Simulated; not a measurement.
**C₅H₇Cl: one molecule under many settings**

Aim: run C₅H₇Cl under a spread of inputs, and see what each costs and gives.

Program: an electronic-structure code, Gaussian basis. Level of theory: the settings change from run to run. These are calculated values, not measurements.

## Step 1: The relaxed structure

The geometry comes from an earlier relaxation with PBE0-D4 in a triple-zeta def2 set; it is a stationary point, not always the lowest conformer.

13 atoms, charge 0, spin multiplicity 1.

Atoms are counted from 1 here; the program's logs count them from 0.

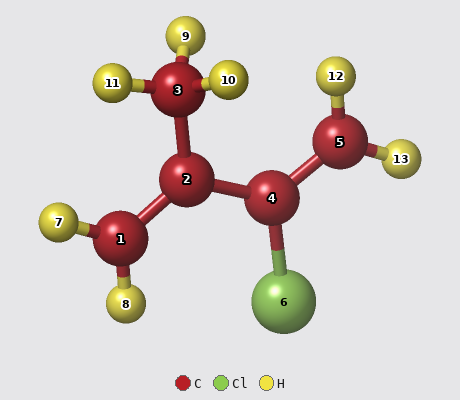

The geometry (carbon red, chlorine green, hydrogen yellow); atoms are numbered from 1 in the order of the file.

## Step 2: wPBEh/ANO-RCC-VTZP

Set apart from the defaults: atoms shaken by 0.15 Å, high accuracy.

Input file in.yaml:

```yaml
crystal:
  periodic: [false, false, false]
  atoms:
    - {symbol: C, position_ang: [-1.092434, -1.459797, -0.477056]}
    - {symbol: C, position_ang: [-0.070886, -0.516602, -0.015182]}
    - {symbol: C, position_ang: [1.258260, -0.771739, -0.018835]}
    - {symbol: C, position_ang: [-0.760388, 0.992716, 0.019406]}
    - {symbol: C, position_ang: [0.284008, 1.796738, 0.033575]}
    - {symbol: Cl, position_ang: [-2.071065, 1.149549, -0.368607]}
    - {symbol: H, position_ang: [-0.906608, -2.620655, -0.410957]}
    - {symbol: H, position_ang: [-1.903918, -1.024225, -0.765021]}
    - {symbol: H, position_ang: [1.591914, -0.350629, 1.018950]}
    - {symbol: H, position_ang: [1.942768, -0.352228, -0.315217]}
    - {symbol: H, position_ang: [1.326061, -1.719445, 0.236121]}
    - {symbol: H, position_ang: [1.435641, 1.837007, 0.219651]}
    - {symbol: H, position_ang: [-0.155558, 3.202609, -0.018910]}
basis:
  gaussian: {orbitals: ANO-RCC-VTZP}
hamiltonian: {xc: {name: wPBEh}}
accuracy: high
```

Launch:

```console
dft run in.yaml --threads 4 --pin off --events-out ev --progress --plain --max-ram 10444MiB
```

The program printed:

```text
Functional definition: wPBEh
  name "wPBEh"
  cite "Heyd, Scuseria & Ernzerhof, J. Chem. Phys. 118, 8207 (2003) doi:10.1063/1.1564060"
  cite "Krukau, Vydrov, Izmaylov & Scuseria, J. Chem. Phys. 125, 224106 (2006) doi:10.1063/1.2404663"
  cite "Heyd & Scuseria, J. Chem. Phys. 120, 7274 (2004) doi:10.1063/1.1668634"
  cite "Ernzerhof & Perdew, J. Chem. Phys. 109, 3313 (1998) doi:10.1063/1.476928"
  cite "Perdew, Burke & Ernzerhof, Phys. Rev. Lett. 77, 3865 (1996) doi:10.1103/PhysRevLett.77.3865"
  parent pbe
  parameter a = 0.25
  parameter omega = 0.11/bohr
  exchange = wpbe_x - a*pbe_x_sr(omega) + a*exact_x_sr(omega)
  correlation = pbe_c
5394 factors; integrals over basis functions are off by at most 3.7e-9 eV
167 factors; integrals over basis functions are off by at most 1.2e-9 eV
mean field evaluation 1: about -17829.1744 eV, gradient 8.2e1 eV
mean field evaluation 2: about -17808.2419 eV, gradient 1.2e2 eV
mean field evaluation 4: about -17844.2417 eV, gradient 1.8e1 eV
mean field evaluation 8: about -17845.4168 eV, gradient 1.4e0 eV
mean field evaluation 16: about -17845.4216 eV, gradient 4.7e-4 eV
mean field -17845.42161945 eV, -655.8071484537 hartree, gradient 9.6e-8 eV, S^2 0.000000; 0 other end points of the search recorded, 0 dependent functions left out
reference -17845.42162695 eV, -655.8071487293 hartree; 27, 27 occupied and 255, 255 virtual orbitals, 5394 factors
Total energy: -17845.42162695 eV, -655.8071487293 hartree
Relativity: scalar
```

It took 82 s on 4 threads of Arm Neoverse V2, shared host; peak memory 3.2 GiB.

## Step 3: RPBE/def2-TZVP

Options: charge +1, multiplicity 2, a grid of angular degree 23, high accuracy, the search for lower states set to light.

Input file in.yaml:

```yaml
crystal:
  periodic: [false, false, false]
  atoms:
    - {symbol: C, position_ang: [-1.105510, -1.451260, -0.352213]}
    - {symbol: C, position_ang: [-0.238357, -0.473284, -0.088503]}
    - {symbol: C, position_ang: [1.204851, -0.771073, 0.189217]}
    - {symbol: C, position_ang: [-0.630906, 0.938874, -0.052632]}
    - {symbol: C, position_ang: [0.192732, 1.952166, 0.204838]}
    - {symbol: Cl, position_ang: [-2.299456, 1.307436, -0.371714]}
    - {symbol: H, position_ang: [-0.778190, -2.483765, -0.370283]}
    - {symbol: H, position_ang: [-2.148977, -1.251948, -0.554552]}
    - {symbol: H, position_ang: [1.498457, -0.423462, 1.183466]}
    - {symbol: H, position_ang: [1.859132, -0.279113, -0.535664]}
    - {symbol: H, position_ang: [1.385128, -1.844275, 0.136919]}
    - {symbol: H, position_ang: [1.239145, 1.770229, 0.408872]}
    - {symbol: H, position_ang: [-0.157647, 2.974674, 0.217049]}
basis:
  gaussian: {orbitals: def2-TZVP, final_grid: {core_spheres: 8, valence_spheres: 7, degree: 23}}
total_charge: 1
magnetization: {spin_polarized: true, initial_magnetization: 1}
hamiltonian: {xc: {name: RPBE}}
accuracy: high
scf: {lower_state_search: light}
output: {forces: true}
```

The command is unchanged.

The program printed, shortened:

```text
Functional definition: RPBE
  name "RPBE"
  cite "Hammer, Hansen & Nørskov, Phys. Rev. B 59, 7413 (1999) doi:10.1103/PhysRevB.59.7413"
  cite "Perdew, Burke & Ernzerhof, Phys. Rev. Lett. 77, 3865 (1996) doi:10.1103/PhysRevLett.77.3865"
[...]
4323 factors; integrals over basis functions are off by at most 2.1e-8 eV
[...]
mean field -17813.68656375 eV, -654.6409066672 hartree, gradient 4.9e-8 eV, S^2 0.761851; 2 other end points of the search recorded, 0 dependent functions left out
[...]
reference -17813.68656783 eV, -654.6409068173 hartree; 27, 26 occupied and 207, 208 virtual orbitals, 4323 factors
Total energy: -17813.68656783 eV, -654.6409068173 hartree
Atom 0 at    -1.105510    -1.451260    -0.352213 Å, force    -1.577673    -1.652227    -0.470850 eV/Å
Atom 1 at    -0.238357    -0.473284    -0.088503 Å, force     2.005832     2.269383     0.610828 eV/Å
[...]
Atom 3 at    -0.630906     0.938874    -0.052632 Å, force    -2.691172    -2.674946    -0.788238 eV/Å
Atom 4 at     0.192732     1.952166     0.204838 Å, force     1.598046     2.037075     0.505505 eV/Å
Atom 5 at    -2.299456     1.307436    -0.371714 Å, force     0.194155     0.331326     0.068598 eV/Å
Atom 6 at    -0.778190    -2.483765    -0.370283 Å, force     0.036015    -0.290365    -0.016155 eV/Å
Atom 7 at    -2.148977    -1.251948    -0.554552 Å, force    -0.333568    -0.052916    -0.073773 eV/Å
Atom 8 at     1.498457    -0.423462     1.183466 Å, force     0.090243     0.031087     0.241461 eV/Å
Atom 9 at     1.859132    -0.279113    -0.535664 Å, force     0.177888     0.066264    -0.177020 eV/Å
Atom 10 at     1.385128    -1.844275     0.136919 Å, force     0.107330    -0.208421     0.005074 eV/Å
Atom 11 at     1.239145     1.770229     0.408872 Å, force     0.333653     0.051158     0.074315 eV/Å
Atom 12 at    -0.157647     2.974674     0.217049 Å, force    -0.068814     0.354540     0.015216 eV/Å
Dipole moment:     0.477841    -0.142277     0.088250 e Å
```

Run time: 13 s. Hardware: 4 threads of Arm Neoverse V2, shared host; peak memory 1.5 GiB.

Largest force 3.875 eV/Å, ⟨S²⟩ 0.762.

## Step 4: wB97M-V/def2-SVPD

in.yaml: that of step 3 with these lines changed.

```diff
@@ -17,8 +17,4 @@
 basis:
-  gaussian: {orbitals: def2-TZVP, final_grid: {core_spheres: 8, valence_spheres: 7, degree: 23}}
-total_charge: 1
-magnetization: {spin_polarized: true, initial_magnetization: 1}
-hamiltonian: {xc: {name: RPBE}}
-accuracy: high
-scf: {lower_state_search: light}
+  gaussian: {orbitals: def2-SVPD}
+hamiltonian: {xc: {name: wB97M-V}}
 output: {forces: true}
```

The command is unchanged.

The program printed, shortened:

```text
Functional definition: wB97M-V
  name "wB97M-V"
  cite "Mardirossian & Head-Gordon, J. Chem. Phys. 144, 214110 (2016) doi:10.1063/1.4952647"
  cite "Becke, J. Chem. Phys. 107, 8554 (1997) doi:10.1063/1.475007"
  cite "Vydrov & Van Voorhis, J. Chem. Phys. 133, 244103 (2010) doi:10.1063/1.3521275"
  # Of w^i u^j: cxij and so on, Table III.
[...]
  gx(w, u) = 1 - cx + cx01*u + cx10*w
  gss(w, u) = css00 + css04*u^4 + css10*w + css20*w^2 + css43*w^4*u^3
  gos(w, u) = cos00 + cos10*w + (cos20 + cos21*u)*w^2 + (cos60 + cos61*u)*w^6
[...]
      + integral(e_c_pw_mod_opposite_spin*gos(b97_w_opposite, b97_u_opposite)) + vv10(b, c)
1569 factors; their error is unknown
590 factors; integrals over basis functions are off by at most 2.6e-5 eV
[...]
Atom 3 at    -0.630906     0.938874    -0.052632 Å, force     0.091823     0.215607     0.037254 eV/Å
Atom 4 at     0.192732     1.952166     0.204838 Å, force     0.095968     0.059676     0.025194 eV/Å
Atom 5 at    -2.299456     1.307436    -0.371714 Å, force    -0.484048     0.118126    -0.091325 eV/Å
Atom 6 at    -0.778190    -2.483765    -0.370283 Å, force     0.081624    -0.223882    -0.000980 eV/Å
Atom 7 at    -2.148977    -1.251948    -0.554552 Å, force    -0.230595     0.036547    -0.044779 eV/Å
Atom 8 at     1.498457    -0.423462     1.183466 Å, force     0.047903     0.066077     0.189992 eV/Å
Atom 9 at     1.859132    -0.279113    -0.535664 Å, force     0.117345     0.093901    -0.142038 eV/Å
Atom 10 at     1.385128    -1.844275     0.136919 Å, force     0.042239    -0.169482    -0.005292 eV/Å
Atom 11 at     1.239145     1.770229     0.408872 Å, force     0.223427    -0.024899     0.045095 eV/Å
Atom 12 at    -0.157647     2.974674     0.217049 Å, force    -0.084155     0.221773     0.000657 eV/Å
Dipole moment:     0.358264    -0.115087     0.065424 e Å
```

Wall time 9 s (4 threads of Arm Neoverse V2, shared host); peak memory 0.75 GiB.

Largest force 0.507 eV/Å, dipole 1.83 D.

## Step 5: RPBE/def2-SVP

Options: charge -1, multiplicity 2, density fitting with def2-universal-jkfit, D4 dispersion.

in.yaml: that of step 4 with these lines changed.

```diff
@@ -17,4 +17,5 @@
 basis:
-  gaussian: {orbitals: def2-SVPD}
-hamiltonian: {xc: {name: wB97M-V}}
-output: {forces: true}
+  gaussian: {orbitals: def2-SVP, fitting: {mean_field: def2-universal-jkfit}}
+total_charge: -1
+magnetization: {spin_polarized: true, initial_magnetization: 1}
+hamiltonian: {xc: {name: RPBE}, dispersion: d4}
```

Launched as before.

The program printed:

```text
Functional definition: RPBE
  name "RPBE"
  cite "Hammer, Hansen & Nørskov, Phys. Rev. B 59, 7413 (1999) doi:10.1103/PhysRevB.59.7413"
  cite "Perdew, Burke & Ernzerhof, Phys. Rev. Lett. 77, 3865 (1996) doi:10.1103/PhysRevLett.77.3865"
  parameter kappa = 0.804
  parameter beta = 0.06672455060314922
  exchange = rpbe_x(kappa = kappa, mu = beta*pi^2/3)
  correlation = pbe_c(beta = beta)
629 factors; integrals over basis functions are off by at most 2.2e-1 eV
mean field evaluation 1: about -17799.4172 eV, gradient 4.6e1 eV
mean field evaluation 2: about -17772.6608 eV, gradient 7.8e1 eV
mean field evaluation 4: about -17810.6700 eV, gradient 1.0e1 eV
mean field evaluation 8: about -17811.1879 eV, gradient 2.3e-1 eV
mean field evaluation 16: about -17811.2008 eV, gradient 4.9e-4 eV
mean field -17811.20077537 eV, -654.5495556295 hartree, gradient 4.2e-5 eV, S^2 0.753492; 1 other end points of the search recorded, 0 dependent functions left out
reference -17811.20080681 eV, -654.5495567848 hartree; 28, 27 occupied and 95, 96 virtual orbitals, 629 factors
Total energy: -17812.56486968 eV, -654.5996851705 hartree
```

Run time: 1.8 s. Hardware: 4 threads of Arm Neoverse V2, shared host.

⟨S²⟩ 0.753.

## Step 6: B97M-V/pcseg-2

in.yaml: that of step 5 with these lines changed.

```diff
@@ -17,5 +17,4 @@
 basis:
-  gaussian: {orbitals: def2-SVP, fitting: {mean_field: def2-universal-jkfit}}
-total_charge: -1
-magnetization: {spin_polarized: true, initial_magnetization: 1}
-hamiltonian: {xc: {name: RPBE}, dispersion: d4}
+  gaussian: {orbitals: pcseg-2}
+hamiltonian: {xc: {name: B97M-V}}
+output: {forces: true}
```

The command is unchanged.

The program printed, shortened:

```text
Functional definition: B97M-V
  name "B97M-V"
  cite "Mardirossian & Head-Gordon, J. Chem. Phys. 142, 074111 (2015) doi:10.1063/1.4907719"
  cite "Becke, J. Chem. Phys. 107, 8554 (1997) doi:10.1063/1.475007"
  cite "Vydrov & Van Voorhis, J. Chem. Phys. 133, 244103 (2010) doi:10.1063/1.3521275"
  # Of w^i u^j: cxij and so on, Table III.
[...]
  gx(w, u) = cx00 + cx01*u + cx02*u^2 + (cx10 + cx11*u)*w
  gss(w, u) = css00 + css02*u^2 + css10*w + (css32*w^3 + css42*w^4)*u^2
  gos(w, u) = cos00 + cos01*u + cos03*u^3 + cos10*w + cos32*w^3*u^2
[...]
      + integral(e_c_pw_mod_opposite_spin*gos(b97_w_opposite, b97_u_opposite)) + vv10(b, c)
1434 factors; their error is unknown
[...]
mean field -17820.06670725 eV, -654.8753726164 hartree, gradient 6.6e-5 eV, S^2 0.000000; 0 other end points of the search recorded, 0 dependent functions left out
[...]
Atom 3 at    -0.630906     0.938874    -0.052632 Å, force     0.249590    -0.177082     0.037468 eV/Å
Atom 4 at     0.192732     1.952166     0.204838 Å, force     0.106184     0.173074     0.036817 eV/Å
Atom 5 at    -2.299456     1.307436    -0.371714 Å, force    -0.097651     0.038346    -0.016973 eV/Å
Atom 6 at    -0.778190    -2.483765    -0.370283 Å, force    -0.085653     0.243032     0.003113 eV/Å
Atom 7 at    -2.148977    -1.251948    -0.554552 Å, force     0.272211    -0.082125     0.050798 eV/Å
Atom 8 at     1.498457    -0.423462     1.183466 Å, force    -0.038269    -0.064641    -0.215743 eV/Å
Atom 9 at     1.859132    -0.279113    -0.535664 Å, force    -0.119250    -0.096980     0.169000 eV/Å
Atom 10 at     1.385128    -1.844275     0.136919 Å, force    -0.036843     0.235820     0.012152 eV/Å
Atom 11 at     1.239145     1.770229     0.408872 Å, force    -0.256683     0.056905    -0.048666 eV/Å
Atom 12 at    -0.157647     2.974674     0.217049 Å, force     0.104304    -0.250948     0.000557 eV/Å
Dipole moment:     0.339750    -0.122985     0.060880 e Å
```

Run time: 11 s. Hardware: 4 threads of Arm Neoverse V2, shared host.

Largest force 0.308 eV/Å, dipole 1.76 D.

## Step 7: CCSD/def2-mTZVPP

in.yaml: that of step 6 with these lines changed.

```diff
@@ -17,4 +17,4 @@
 basis:
-  gaussian: {orbitals: pcseg-2}
-hamiltonian: {xc: {name: B97M-V}}
-output: {forces: true}
+  gaussian: {orbitals: def2-mTZVPP}
+hamiltonian: {xc: {name: HF}}
+correlation: {method: ccsd}
```

The command is unchanged.

The program printed, shortened:

```text
Functional definition: HF
  name "HF"
  cite "Fock, Z. Phys. 61, 126 (1930) doi:10.1007/BF01340294"
  parent pbe
[...]
1458 factors; integrals over basis functions are off by at most 1.4e-3 eV
[...]
mean field -17767.39712336 eV, -652.9398011091 hartree, gradient 3.0e-6 eV, S^2 0.000000; 0 other end points of the search recorded, 0 dependent functions left out; unrestricted orbitals would lower it
10 core orbitals not correlated: weight in the atoms' cores, before any rotation towards them, 1.000 or more for the frozen orbitals, at most 0.000 for the correlated occupied ones
reference -17767.39712336 eV, -652.9398011091 hartree; 17, 17 occupied and 130, 130 virtual orbitals, 1458 factors
second order -23.52418953 eV of doubles, -0.00000000 eV of singles
cycle   1  -24.21807824 eV  change   -6.9e-1 eV  update   1.1e-1
[...]
cycle   9  -25.01808442 eV  change   -2.5e-6 eV  update   3.8e-5
Total energy: -17792.41520777 eV, -653.8591987535 hartree
```

Wall time 9 s (4 threads of Arm Neoverse V2, shared host); peak memory 1.4 GiB.

T1 0.010.

(Part 1 of 2 ends here.)
